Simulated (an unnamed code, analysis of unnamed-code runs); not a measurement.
# V_H in AlH3 (R-3c): charge-transition levels and formation energies

Wanted: the transition levels of a vacancy in AlH3 (R-3c), from a cell of 64 host atoms with 1 H taken out.

Program: the unnamed code. Level of theory: place-levels on r2SCAN runs: charge-transition levels and formation energies with image-charge correction and potential alignment at the atomic sites; PAW set soft_1. Results are calculated unless marked as measured.

**1. The starting structure**

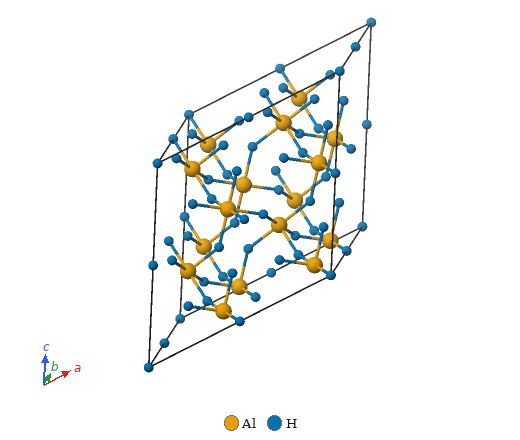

Start, viewed slightly off an axis; aluminium orange, hydrogen blue. Bonds to atoms that aren't drawn are left out. Some periodic images of atoms are drawn too.

The cell holds 63 atoms: 16 Al and 47 H. Its edges and angles: a = 9.361 Å, b = 9.361 Å, c = 9.361 Å, α = 56.5°, β = 56.5°, γ = 56.5°. It derives from AlH3 (space group R-3c). Nearest the centre at fractional (0.375, 0.561, 0.689): Al25 at 1.71 Å, Al57 at 1.71 Å, H30 at 2.41 Å, H13 at 2.41 Å, H28 at 2.41 Å, H23 at 2.41 Å, H31 at 2.42 Å, H42 at 2.42 Å.

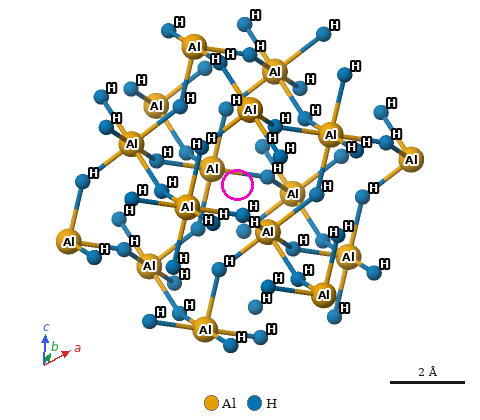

The atoms within 5 Å of the centre. A ring marks the centre wherever it is empty. Bonds to atoms that aren't drawn are left out.

Screening for the image-charge correction: ε∞ = (5.03, 5.03, 5.22), ε0 = (11.55, 11.55, 14.49), computed on the host (DFPT, PBEsol, on the LDA cell), and a cell off the functional's own equilibrium shifts the ionic part.

The cell's shortest repeat is 8.9 Å.

**2. Charge states**

Levels follow from differences of total energies between charge states, each relaxed by itself.

Random displacements of about 0.05 Å break the site symmetry at the start, so that the relaxation can reach a distorted minimum if there is one. Forces are taken at the zone centre alone. The cell holds 1 electron fewer than the neutral one, with a uniform background that keeps it neutral on the whole.

The sampling was tested on the host first: at the k-points planned (1x1x1 Gamma-centred) its energy lies 0.024 eV an atom from the dense-mesh value, so the final energies take a denser sampling.

One state's input; the others differ in charge, spin, start and seed, and in occupations where the table says so.

File qp1.relax_smeared/input.yaml:

```yaml
crystal:
  lattice:
    - [4.43078852, 2.55811698, 7.83939977]
    - [-4.43078852, 2.55811698, 7.83939977]
    - [0.0, -5.11623385, 7.8393998]
  atoms:
    - { symbol: Al, position: [0.25, 0.25, 0.25] }
    - { symbol: Al, position: [0.0, 0.0, 0.0] }
    - { symbol: H, position: [0.18873475, 0.375, 0.06126525] }
[... 5 atom lines left out ...]
    - { symbol: Al, position: [0.25, 0.25, 0.75] }
[... 3 atom lines left out ...]
    - { symbol: H, position: [0.43873475, 0.31126525, 0.625] }
    - { symbol: H, position: [0.125, 0.43873475, 0.81126525] }
[... 3 atom lines left out ...]
    - { symbol: Al, position: [0.0, 0.5, 0.0] }
[... 4 atom lines left out ...]
    - { symbol: H, position: [0.31126525, 0.625, 0.43873475] }
[... 1 atom line left out ...]
    - { symbol: Al, position: [0.25, 0.75, 0.75] }
[... 1 atom line left out ...]
    - { symbol: H, position: [0.18873475, 0.875, 0.56126525] }
    - { symbol: H, position: [0.43873475, 0.81126525, 0.625] }
    - { symbol: H, position: [0.125, 0.93873475, 0.81126525] }
    - { symbol: H, position: [0.31126525, 0.625, 0.93873475] }
    - { symbol: H, position: [0.06126525, 0.68873475, 0.875] }
[... 5 atom lines left out ...]
    - { symbol: H, position: [0.625, 0.43873475, 0.31126525] }
[... 2 atom lines left out ...]
    - { symbol: Al, position: [0.75, 0.25, 0.75] }
[... 1 atom line left out ...]
    - { symbol: H, position: [0.68873475, 0.375, 0.56126525] }
[... 2 atom lines left out ...]
    - { symbol: H, position: [0.625, 0.43873475, 0.81126525] }
[... 1 atom line left out ...]
    - { symbol: H, position: [0.56126525, 0.18873475, 0.875] }
[... 1 atom line left out ...]
    - { symbol: Al, position: [0.5, 0.5, 0.0] }
[... 5 atom lines left out ...]
    - { symbol: H, position: [0.56126525, 0.68873475, 0.375] }
[... 1 atom line left out ...]
    - { symbol: Al, position: [0.5, 0.5, 0.5] }
[... 5 atom lines left out ...]
    - { symbol: H, position: [0.56126525, 0.68873475, 0.875] }
  host:
    repeats: [2, 2, 2]
    atoms:
      - { symbol: Al, position: [0.5, 0.5, 0.5] }
      - { symbol: Al, position: [0.0, 0.0, 0.0] }
      # ... 6 more atoms of the perfect host
total_charge: 1
basis:
  ecutwfc: 500
  xc_grid: 2
hamiltonian:
  xc: r2scan
  pseudopotentials: { kind: paw, paw: { folder: soft_1 } }
kpoints:
  mp_grid: { grid: [1, 1, 1] }
scf:
  occupations: { method: fermi_dirac, width: 0.01 }
  max_iter: 60
output:
  forces: true
  charged_corrections:
    epsilon: [5.03, 5.03, 5.22]
    static_epsilon: [11.55, 11.55, 14.49]
    defect_position: [0.375, 0.561265, 0.688735]
relax:
  f_tol: 0.01
  max_steps: 80
  random_displacement: { amplitude: 0.05, seed: 8960 }
checkpoint:
  write: "../qp1.relax_smeared.run"
  compress: false
  write_wavefunctions: true
  write_every: 100000
```

Launch:

```console
> dft run input.yaml --threads 4 --pin off --max-ram 7536MiB --backend cpu --events-out ev --progress --plain --runs-dir out
```

The relaxed structure is kept and the sampling changed to a 2×2×2 shifted mesh.

The run of this state that the levels use, under r2SCAN:

File qp1.point/input.yaml:

```yaml
crystal:
  checkpoint: "../qp1.relax_smeared.run"
  host: checkpoint
total_charge: 1
basis:
  ecutwfc: 500
  xc_grid: 2
hamiltonian:
  xc: r2scan
  pseudopotentials: { kind: paw, paw: { folder: soft_1 } }
kpoints:
  mp_grid: { grid: [2, 2, 2], shift: [0.5, 0.5, 0.5] }
scf:
  occupations: { method: fermi_dirac, width: 0.01 }
  max_iter: 60
output:
  forces: true
  eigenvalues: true
  charged_corrections:
    epsilon: [5.03, 5.03, 5.22]
    static_epsilon: [11.55, 11.55, 14.49]
    defect_position: [0.375, 0.561265, 0.688735]
  eigenstates: { localisation: true }
  populations: true
  band_densities: [{ bands: [v1, v1] }, { bands: [c1, c1] }]
  write_density: true
  write_potential: true
  volumetric_format: npy
  elf: true
checkpoint:
  read: "../qp1.relax_smeared.run"
  write: "../qp1.point.run"
  compress: false
  write_wavefunctions: false
  write_every: 100000
```

Relaxations under r2SCAN at the zone centre alone; times on 4 threads of Arm Neoverse V1, shared host:

| charge | moment (μB) | occupations | outcome | steps | largest displacement against the far atoms (Å) | time |
| --- | --- | --- | --- | --- | --- | --- |
| 0 | 1 | fermi-dirac | converged | 5 | 0.08 | 57 s |
| +1 | 0 | fermi-dirac | converged | 6 | 0.33 | 25 s |

Single points under r2SCAN at a 2×2×2 shifted mesh; times on 4 threads of Arm Neoverse V1, shared host:

| charge | moment (μB) | occupations | outcome | time |
| --- | --- | --- | --- | --- |
| 0 | 1 | fermi-dirac | converged | 76 s |
| +1 | 0 | fermi-dirac | converged | 24 s |

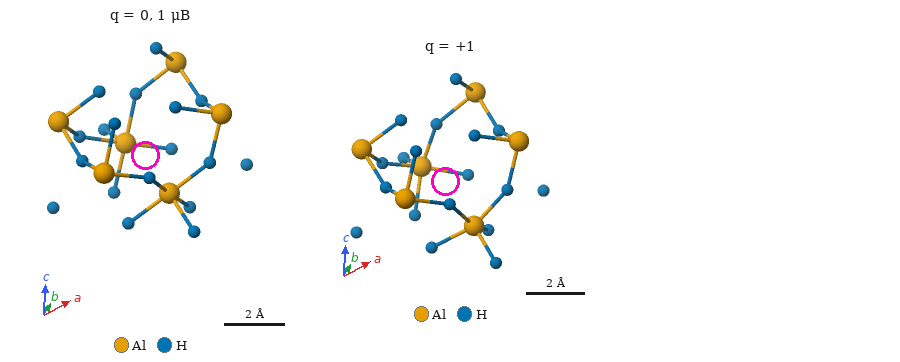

The structures near the centre after relaxation with r2SCAN, by charge. A ring marks the centre wherever it is empty. Bonds to atoms that aren't drawn are left out.

Distances (Å) from the ideal centre to the nearest atoms after relaxation with r2SCAN:

| charge | moment (μB) | 1. | 2. | 3. | 4. | 5. | 6. |
| --- | --- | --- | --- | --- | --- | --- | --- |
| 0 | 1 | Al 1.66 | Al 1.66 | H 2.35 | H 2.35 | H 2.38 | H 2.39 |
| +1 | 0 | Al 2.03 | Al 2.03 | H 2.30 | H 2.31 | H 2.34 | H 2.34 |

**3. place-levels, r2SCAN**

A charged cell interacts with its images and the background, and its potential has another zero than the host's. place-levels removes the first by a point-charge model, screened by the static dielectric constant since the ions have relaxed around the charge, and the second by comparing potentials at atoms far from the defect.

The host is a run of the defect-free crystal in the same cutoffs, grids and k-points, so that basis and sampling errors cancel in part in the differences. The host is run in a cell of 8 atoms on a matching mesh. Its band edges are searched through the zone by a band path, so the gap is smaller than, or equal to, that on the mesh. Chemical potentials are energies per atom of H (H2 molecule), run with the same functional and cutoff.

File levels.point.yaml:

```yaml
host:
  run: host.point.run
states: [q0_M1.point.run, qp1.point.run]
geometry_from:
  q0_M1.point.run: q0_M1.relax_smeared.run
  qp1.point.run: qp1.relax_smeared.run
  host.point.run: host.relax.run
chemical_potentials:
  H:
    energy: -15.945394
    dataset: "<sha256 of the dataset>"
epsilon: [5.03, 5.03, 5.22]
static_epsilon: [11.55, 11.55, 14.49]
vertical:
  - { from: qp1.point.run, to: qp1.point_neutral.run }
```

Launch:

```console
> dft place-levels levels.point.yaml -- --threads 4 --pin off --max-ram 7536MiB
```

Numbers of over 12 decimals in the logs are rounded to 6 here.

What it wrote:

```text
[... repeated set-up lines and file paths are left out, and long positions are rounded to six places ...]
(+1/0) 2.802 eV above the valence edge, 0.244 eV under the conduction edge
formation energy of charge +1: -1.405 eV with the Fermi level at the valence edge
formation energy of charge 0: +1.396 eV with the Fermi level at the valence edge
vertical +1 to 0: no energy, since no alignment is typed
  the change from vertical[0].from (qp1.point.run) to vertical[0].to (qp1.point_neutral.run): by its potential at epsilon [5.03, 5.03, 5.22] it stands at 0.375 0.611 0.639, with an rms radius of about 2.2 Å (1.2 1.3 1.3 Å across the planes of the cell's [...]
  edges by r2scan, gap 3.045 eV; the host is sampled to repeats of 17.72 Å
  the defect's cells are sampled to repeats of 17.72 Å, like sampling
  charge +1: -9402.6937 eV with its correction of +0.154 eV, at epsilon [11.55, 11.55, 14.49], aligned at sites: -0.0519 eV, mean over 4 atomic sites at or beyond 4.43 Å from the defect at [0.3750, 0.5613, 0.6887], with +0.000000 for the charge's moments and [...]
  charge 0: +0.000 eV for its dipole among its images, +0.000 omitted
  of states[1] (qp1.point.run): it parts from the run at its places by a charge that spreads by about 1.3 Å along one vector (1.3 Å or more is wide), by its potential at epsilon [5.03, 5.03, 5.22], taken for that of held ions (one typed too small widens it), [...]
  of states[0] (q0_M1.point.run): its alignment with the host at atomic sites is doubtful: the cell is too small to show whether the defect's potential has decayed: take a larger one; stability_check_not_made
  of vertical[0].from (qp1.point.run): it parts from the run at its places by a charge that spreads by about 1.3 Å along one vector (1.3 Å or more is wide), by its potential at epsilon [5.03, 5.03, 5.22], taken for that of held ions (one typed too small [...]
  of vertical[0].to (qp1.point_neutral.run): its moments are held at its close (magnetization.spin_locking), by a field of 0.062 eV a Bohr magneton, and its energy and levels are of the state that this holds: a run that lets them go can end lower; [...]
```

The job ended after 0.22 s (4 threads of Arm Neoverse V1, shared host).

Levels between the charges placed, in eV above the valence top:

|  | gap (eV) | (+1/0) |
| --- | --- | --- |
| r2SCAN | 3.05 | 2.80 |

Corrections by state:

| charge | moment (μB) | image terms and alignment (eV) | band filling (eV) | ε used | over the lowest of its charge, as the program ranks them, band filling apart (eV) |
| --- | --- | --- | --- | --- | --- |
| +1 | 0.0 | 0.154 | - | principal values (11.55, 11.55, 14.49) | 0.000 |
| 0 | 1.0 | 0.000 | - | - | 0.000 |

The charged structures listed were also run neutral, and place-levels reads from each pair, by the potential or the spins, how wide the charge is by which they differ; that can be the carrier of either run.

| charge | rms radius (Å) | spread where it is widest against the cell (Å) | wide from (Å) | reading |
| --- | --- | --- | --- | --- |
| +1 | 2.2 | 1.28 | 1.26 | wide |

The neutral runs of these pairs need not share the spin of the lowest neutral state, and very wide values only mean spread over the cell.

From the program's caveats on the states, each cut to its opening words:

- charge +1: it parts from the run at its places by a charge that spreads by about 1.3 Å along one vector (1.3 Å or more is wide), by its potential at epsilon [5.03, 5.03, [...]
- charge +1, 0 (1 μB): its alignment with the host at atomic sites is doubtful: the cell is too small to show whether the defect's potential has decayed: take a larger one
- charge +1: its alignment with the host at atomic sites is doubtful: the bonds of the host's hydrogens, which are not read, differ in the charged cell from the host's by [...]
- charge 0 (1 μB): flagged: stability check not made

The host's formation energy from the elements is -0.067 eV per atom; it sets how far the chemical potentials can move.

Limit set by the element alone; other compounds of these elements are not counted. Chemical potentials from the elements' reference states: Al 0.00 eV, H -0.09 eV. Formation energy by charge state (Al-rich; gap 3.05 eV):

| charge | at valence top (eV) | at conduction bottom (eV) | correction included (eV) |
| --- | --- | --- | --- |
| +1 | -1.50 | 1.55 | 0.15 |
| 0 | 1.31 | 1.31 | 0.00 |

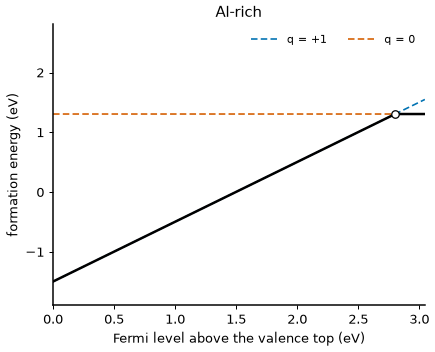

Formation energy against Fermi level; the thick line follows the lowest charge state and circles mark the transition levels.

Limit set by the element alone; other compounds of these elements are not counted. Chemical potentials from the elements' reference states: H 0.00 eV, Al -0.27 eV. Formation energy by charge state (H-rich; gap 3.05 eV):

| charge | at valence top (eV) | at conduction bottom (eV) | correction included (eV) |
| --- | --- | --- | --- |
| +1 | -1.41 | 1.64 | 0.15 |
| 0 | 1.40 | 1.40 | 0.00 |

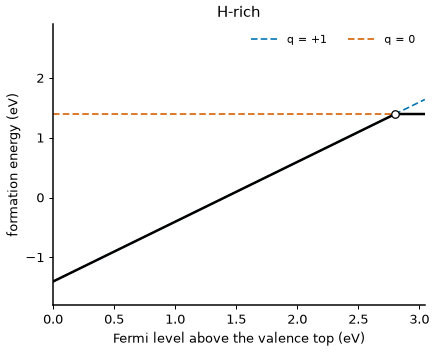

Formation energy against Fermi level; the thick line follows the lowest charge state and circles mark the transition levels.

Charge transition levels, in eV, zero at the valence-band top of the host:

|  | conduction bottom | valence top |
| --- | --- | --- |
| V_H | 3.05 | 0.00 |

|  | level | energy (eV) |
| --- | --- | --- |
| V_H | (+1/0) | 2.80 |

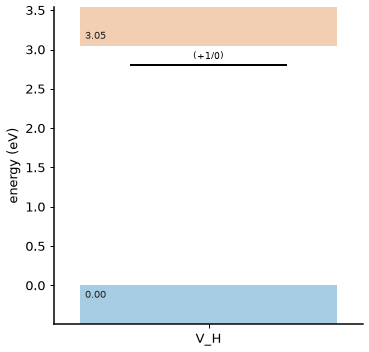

Charge transition levels. Shaded: valence and conduction bands.

**4. The same at the relaxations' own k-points**

The relaxations' own energies give the levels at their sampling, for comparison.

File levels.relax_mesh.yaml:

```yaml
host:
  run: host.relax.run
states: [q0_M1.relax_smeared.run, qp1.relax_smeared.run]
chemical_potentials:
  H:
    energy: -15.945394
    dataset: "<sha256 of the dataset>"
```

Launch:

```console
> dft place-levels levels.relax_mesh.yaml -- --threads 4 --pin off --max-ram 7536MiB
```

What it wrote:

```text
(+1/0) 2.866 eV above the valence edge, 0.160 eV under the conduction edge
formation energy of charge +1: -1.395 eV with the Fermi level at the valence edge
formation energy of charge 0: +1.471 eV with the Fermi level at the valence edge
  edges by r2scan, gap 3.026 eV; the host is sampled to repeats of 8.86 Å
[... the lines on each state left out ...]
```

Elapsed: 0.09 s, on 4 threads.

Levels between neighbouring charges, in eV above the valence top:

|  | gap (eV) | (+1/0) |
| --- | --- | --- |
| the zone centre alone | 3.03 | 2.87 |
| a 2×2×2 shifted mesh | 3.05 | 2.80 |

Going from the zone centre alone to a 2×2×2 shifted mesh moves the levels that carry no band-filling term by up to 0.06 eV and formation energies against the elements by up to 0.07 eV.

**5. Outcome**

| Quantity | Value |
| --- | --- |
| gap of the host | 3.05 eV (r2SCAN) |
| level (plus 1/0) | 2.80 eV above the valence top |
| lowest of the charges placed, just above the valence top (0.02 eV) | +1 |
| lowest of the charges placed, just below the conduction bottom (0.02 eV) | 0 |
| lowest formation energy at mid-gap of the charges run, Al-rich | 0.03 eV |
| lowest formation energy at mid-gap of the charges run, H-rich | 0.12 eV |

What this shows: Of the charges placed (0 and +1), the lowest changes at 2.80 eV (+1/0) above the valence top, in a gap of 3.05 eV. Charges above +1 and below 0 were not placed, so these runs say nothing of levels that involve them. States placed: +1 at 0 μB; 0 at 1 μB. Other spin states or structures, where not listed, weren't placed. Going from the zone centre alone to a 2×2×2 shifted mesh moves the levels that carry no band-filling term by up to 0.06 eV and formation energies against the elements by up to 0.07 eV. The program doubts the alignment of potentials for at least one state, a sign that the cell is small. What this leaves open: the images are only 8.9 Å apart; r2SCAN makes the gap too small and tends to spread out bound carriers.

[Logs are printed without paths, hosts, clocks, repeated set-up lines and the standing remarks that a program may print on its own settings, such as how far it seeks lower states.]

[Hosts, paths, dates, database ids (printed as entryN), source tags and the programs' standing remarks are cut or masked in the printed files.]

[Where a table of states has a column of steps, it counts the stored structures, which are thinned; the runs took as many ionic steps or more.]

[A defect's name tells the site on which it was built; relaxed atoms can leave that site.]

[For some hosts the program warned that the k-mesh of the response run may be too coarse for force constants and the static dielectric constant; such warnings are not shown here.]
